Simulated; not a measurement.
# Run report: Zn$_{4}$S$_{3}$O, single-point calculation

- system: Zn$_{4}$S$_{3}$O (P-4m2, 8 atoms in the cell)
- method: DFT, r2SCAN, plane waves, PAW, no spin polarisation

The structure was made by a generator, so it may or may not be a known phase. Figures and captions count atoms from 1; the log counts them from 0 in places.

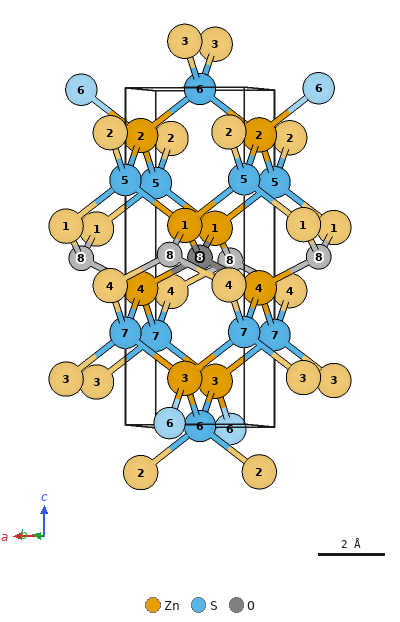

**Figure 1.** The structure (ball-and-stick view of the cell of the calculation, seen at an oblique angle; neighbours outside the cell are drawn fainter; atoms are numbered from 1 in the order of the input).

## Input
```yaml
crystal:
  lattice:
    - [3.7316796811, 0.0, 0.0]
    - [0.0, 3.7316796811, 0.0]
    - [0.0, 0.0, 10.2698496459]
  atoms:
    - { symbol: Zn, position: [0.5, 0.0, 0.590961757] }
    - { symbol: Zn, position: [0.0, 0.5, 0.8628500084] }
    - { symbol: Zn, position: [0.5, 0.0, 0.1371499916] }
    - { symbol: Zn, position: [0.0, 0.5, 0.409038243] }
    - { symbol: S, position: [0.0, 0.0, 0.7266251814] }
    - { symbol: S, position: [0.5, 0.5, 0.0] }
    - { symbol: S, position: [0.0, 0.0, 0.2733748186] }
    - { symbol: O, position: [0.5, 0.5, 0.5] }
basis:
  ecutwfc: "400 eV"
kpoints:
  mp_grid: { grid: [8, 8, 4] }
hamiltonian:
  xc: r2scan
scf:
  occupations: { method: gaussian, width: 0.02 }
output:
  forces: true
  eigenvalues: true
  stress: true
```

Launched with:
```bash
dft run input.yaml --threads 1 --pin off --max-ram 2560MiB --backend cpu --events-out ev --progress --plain --runs-dir out
```

## Log
```
Warning: basis.ecutwfc = 400 eV is below the records' recommended 500 eV, and the density's cutoff is lower with it unless basis.ecutrho_ratio is high enough to keep the records' density cutoff: compare with a run at a higher cutoff
Engine: dft, x86_64-unknown-linux-gnu
Pseudopotentials: kind: paw
Pseudopotential: Zn, paw, valence charge 12, recommended cutoff 500 eV (meta_gga), Zn.paw
Pseudopotential: S, paw, valence charge 6, recommended cutoff 500 eV (meta_gga), S.paw
Pseudopotential: O, paw, valence charge 6, recommended cutoff 500 eV (meta_gga), O.paw
Functional definition: r2SCAN
  parameter k0 = 0.174
  parameter k1 = 0.065
  parameter a1 = 4.9479
  exchange = r2scan_x(k0 = k0, k1 = k1, a1 = a1)
  correlation = r2scan_c
Crystal: 8 atoms, lattice volume = 143.012 Å³
Basis set: ecut = 400 eV, 2585 PW (Γ), exchange–correlation on 100×100×288 points (64 copies of the dense FFT grid, shifted against one another)
Bands: 44, of which v1, the nominal top of the filled ones, is band 36 counted from 1 (35 counted from 0)
Symmetry: 8 space group operations
Space group: P-4m2 (ITA 115), of the structure as read, at distance tolerance 5.2e-5 Å
k-points: 45 of 256 (time reversal used)
Non-local potential: Zn, projectors of the file, l = 0: 2, l = 1: 2, l = 2: 3, l = 3: 1
Non-local potential: S, projectors of the file, l = 0: 2, l = 1: 2, l = 2: 2
Non-local potential: O, projectors of the file, l = 0: 2, l = 1: 2, l = 2: 1
PAW form: soft (Blöchl's): semilocal exchange-correlation on the pseudo side does not see the compensation charge
PAW frozen core: Zn, regenerated for the run's functional (the file was generated under x = pbe(κ = 0.804, μ = 0.2195149727645171), c = pbe(β = 0.06672455060314922))
PAW frozen core: S, regenerated for the run's functional (the file was generated under x = pbe(κ = 0.804, μ = 0.2195149727645171), c = pbe(β = 0.06672455060314922))
PAW frozen core: O, regenerated for the run's functional (the file was generated under x = pbe(κ = 0.804, μ = 0.2195149727645171), c = pbe(β = 0.06672455060314922))
PAW one-centre angular grid: Zn, 590 points (default); XC on 261 of its mesh's 2673 points in the sphere
PAW one-centre angular grid: S, 302 points (default); XC on 160 Gauss nodes
PAW one-centre angular grid: O, 302 points (default); XC on 160 Gauss nodes
Initial density: superposition of atomic densities (neutral atoms: chi_scale 0, normalization atom), corrected by the library's trained network
Initial wavefunctions: pseudopotential atomic-orbital guess
Functional: x = r2scan, c = r2scan; τ floored in thin density (d = 2e-4 eV/Å³)
SCF iter   1: F=—  HF=-16594.665455 eV  |F-HF|=—  |Δ(HF+E_count)|=         —  Δρ=1.62e-2  dr2=2.10e-1  dr2_τ=6.10e-2  ethr=1.77e-3  ⟨swp⟩=7.5  Hψ=8393  notcnv=0  defer=2
preconditioner: auto → Resta (q_TF=auto, 2.433 Å⁻¹)  ε∞=6.1  [insulator: Δε(μ)=1.807 eV  Ē_g=11.641 eV  σ=0.020 eV  W_gap=1.00  n_scr=30 (ndim 8)  ℏωp=26.3 eV  f_vac=0.030  D(μ)=0.00/eV (n_scr^D=0)  ε∞_Penn≈6.1]
SCF iter   2: F=—  HF=-16594.659162 eV  |F-HF|=—  |Δ(HF+E_count)|=   6.29e-3  Δρ=3.03e-3  dr2=9.05e-3  dr2_τ=1.93e-3  ethr=2.91e-4  ⟨swp⟩=2.0  Hψ=4023  notcnv=0  defer=123
SCF iter   3: F=—  HF=-16594.653614 eV  |F-HF|=—  |Δ(HF+E_count)|=   5.55e-3  Δρ=3.22e-3  dr2=7.50e-3  dr2_τ=2.11e-4  ethr=1.26e-5  ⟨swp⟩=2.0  Hψ=3534  notcnv=0  defer=78
automatic band count: iteration 3 solves 43 bands in place of 44: the levels show a gap, and the empty bands left out lie too high to hold charge; the band table lists the bands solved (type scf.n_extra_bands for more)
SCF iter   4: F=—  HF=-16594.653104 eV  |F-HF|=—  |Δ(HF+E_count)|=   5.10e-4  Δρ=1.01e-3  dr2=1.64e-3  dr2_τ=1.18e-4  ethr=1.04e-5  ⟨swp⟩=2.8  Hψ=3701  notcnv=0  defer=78
SCF iter   5: F=—  HF=-16594.652861 eV  |F-HF|=—  |Δ(HF+E_count)|=   2.44e-4  Δρ=2.63e-4  dr2=8.35e-5  dr2_τ=9.98e-6  ethr=2.27e-6  ⟨swp⟩=2.0  Hψ=3507  notcnv=0  defer=78
SCF iter   6: F=—  HF=-16594.652890 eV  |F-HF|=—  |Δ(HF+E_count)|=   2.94e-5  Δρ=9.85e-5  dr2=2.21e-5  dr2_τ=7.35e-7  ethr=1.16e-7  ⟨swp⟩=2.0  Hψ=3437  notcnv=0  defer=78
SCF iter   7: F=—  HF=-16594.652893 eV  |F-HF|=—  |Δ(HF+E_count)|=   2.23e-6  Δρ=5.05e-5  dr2=3.35e-6  dr2_τ=1.20e-7  ethr=3.07e-8  ⟨swp⟩=2.0  Hψ=3291  notcnv=0  defer=78
SCF iter   8: F=—  HF=-16594.652892 eV  |F-HF|=—  |Δ(HF+E_count)|=   7.22e-7  Δρ=1.84e-5  dr2=4.59e-7  dr2_τ=1.40e-8  ethr=4.65e-9  ⟨swp⟩=2.0  Hψ=3468  notcnv=0  defer=78
SCF iter   9: F=-16594.652892 eV  HF=-16594.652892 eV  |F-HF|=3.34e-8  |Δ(HF+E_count)|=   1.97e-7  Δρ=7.26e-6  dr2=9.60e-8  dr2_τ=1.72e-9  ethr=1.39e-10  ⟨swp⟩=8.4  Hψ=7957  notcnv=0
SCF 1 converged in 9 iterations: F = -16594.652892 eV  dr2 = 9.60e-8
  greatest PAW one-centre occupation: 0.987 electrons in one spin orbital (limit 2), on the Zn atom at site 3 (counted from 0), in its partial waves of l = 2
SCF converged after 9 iterations
Free energy (F): -16594.652892 eV
Harris-Foulkes:  -16594.652892 eV  (|F-HF|=3.34e-8)
Internal energy: -16594.652892 eV  (E = F + TS)
E sigma→0 (E₀):  -16594.652892 eV
Fermi energy:    6.591842 eV
--- Per-component energies (eV) ---
  E_band       = 0.629670
  E_kinetic    = 1016.164346
  E_local      = -8507.711131  (includes V_loc(G=0)·N_el)
  E_nonlocal   = 2607.350369
  E_hartree    = 3576.295560
  E_xc         = -842.374536
  E_vxc        = -600.704508  (∫ρ·V_xc dr)
  E_paw        = -9391.988742  (= ΣΔE_a)
  E_vpaw       = -1698.604247  (= ΣTr[D̂ρ^β])
  E_aug_tail   = 0.001743  (compensation charges beyond the density's cutoff)
  E_vtau       = 31.535475  (kinetic-family band-sum trace: ∫τ·v_τ [+ j·A + Jᵃ·Aᵃ] dr)
  E_ewald      = -5051.298784
  E_core_change = -1.091716  (= ΣΔE_core)
  E_smearing   = -0.000000  (= −TS)
  E_closure    = 0.000000  (closes the sum)
  Σ components = -16594.652892   (vs F -16594.652892, Δ=0.00e0)
--- Forces (eV/Å), atoms counted from 1 ---
  atom   1  Zn     0.00000000     0.00000000    -0.08969878
  atom   2  Zn     0.00000000     0.00000000    -0.00253764
  atom   3  Zn    -0.00000000     0.00000000     0.00253764
  atom   4  Zn     0.00000000     0.00000000     0.08969878
  atom   5  S      0.00000000     0.00000000    -0.03085787
  atom   6  S     -0.00000000     0.00000000     0.00000000
  atom   7  S      0.00000000     0.00000000     0.03085787
  atom   8  O     -0.00000000     0.00000000     0.00000000
  max |Σ_I F_I| component: 9.49e-19 eV/Å
--- Stress (GPa, compression-positive) ---
       -2.835077       0.000000       0.000000
        0.000000      -2.835077       0.000000
        0.000000       0.000000      -2.752972
  P = ⅓ Tr σ = -2.8077 GPa (-28.077 kbar)
--- Band table (eV; the first three rows and the last of 45) ---
  k-point 0: bands = ["-12.4963", "-7.8164", "-7.4052", "-6.9687", "-0.8611", "-0.8157", "-0.7194", "-0.7077", "-0.7077", "-0.5442", "-0.5442", "-0.4706", "-0.4706", "-0.4126", "-0.2623", "-0.2147", "-0.1836", "-0.1776", "-0.1776", "-0.1580", "-0.0249", "0.1072", "0.2598", "0.3592", "1.3066", "2.7143", "3.1090", "3.1090", "3.6200", "4.2454", "4.2454", "4.7531", "4.7531", "5.5110", "5.6763", "5.6763", "7.5072", "9.9604", "10.5863", "10.7010", "10.8590", "11.2820", "11.5240"]
  k-point 1: bands = ["-12.4963", "-7.8169", "-7.4076", "-6.9650", "-0.8509", "-0.8145", "-0.7297", "-0.7053", "-0.7053", "-0.5647", "-0.5647", "-0.4446", "-0.4446", "-0.4157", "-0.2580", "-0.2146", "-0.1866", "-0.1866", "-0.1838", "-0.1626", "-0.0367", "0.1073", "0.2598", "0.3112", "1.4471", "2.5519", "3.1393", "3.1393", "3.8529", "4.1039", "4.1039", "4.9300", "4.9300", "5.1675", "5.6107", "5.6107", "7.9267", "10.0012", "10.1031", "10.6926", "10.8352", "11.1330", "11.8918"]
  k-point 2: bands = ["-12.4963", "-7.8173", "-7.4099", "-6.9613", "-0.8389", "-0.8116", "-0.7435", "-0.7026", "-0.7026", "-0.5795", "-0.5795", "-0.4234", "-0.4234", "-0.4188", "-0.2530", "-0.2144", "-0.1964", "-0.1964", "-0.1839", "-0.1690", "-0.0490", "0.1073", "0.2598", "0.2741", "1.6047", "2.3868", "3.1739", "3.1739", "3.9941", "3.9941", "4.1783", "4.7532", "5.1012", "5.1012", "5.5153", "5.5153", "8.4518", "9.5157", "10.1536", "10.5262", "10.9231", "11.0123", "12.1474"]
  k-point 44: bands = ["-12.2632", "-6.6584", "-6.6452", "-6.6441", "-0.6812", "-0.6812", "-0.6537", "-0.6537", "-0.4931", "-0.4286", "-0.3783", "-0.3427", "-0.3427", "-0.2575", "-0.2575", "-0.0072", "-0.0072", "0.0675", "0.1118", "0.1118", "0.1475", "0.2448", "0.2986", "0.3236", "1.2324", "1.2324", "1.2944", "1.2944", "2.9087", "3.0937", "3.0937", "3.1621", "3.1836", "3.3732", "3.4741", "3.4741", "10.2265", "10.3275", "10.6698", "10.6698", "10.7289", "11.0144", "12.2503"]
```

## Results in brief

| quantity | value |
| --- | --- |
| outcome | converged |
| space group (tolerance 0.01 Å) | P-4m2 (115) |
| electrons treated | 72 |
| free energy | −16594.6529 eV |
| Fermi energy | 6.592 eV |
| gap on the k-point mesh | 1.83 eV |
| pressure | −2.81 GPa |
| largest force (length of the vector) | 0.090 eV/Å |
| hardware | 1 thread of AMD EPYC (Zen 5), 32 GiB of memory available, shared host |
| wall time | 13 s |
| peak memory | 0.62 GiB |

## Notes

Settings chosen away from the usual ones: basis.ecutwfc set to 400 eV (from 500). These settings are looser than, or depart from, a standard set-up, so the numbers are not reference values for this system. The program warns: the cutoff is below the recommended one.
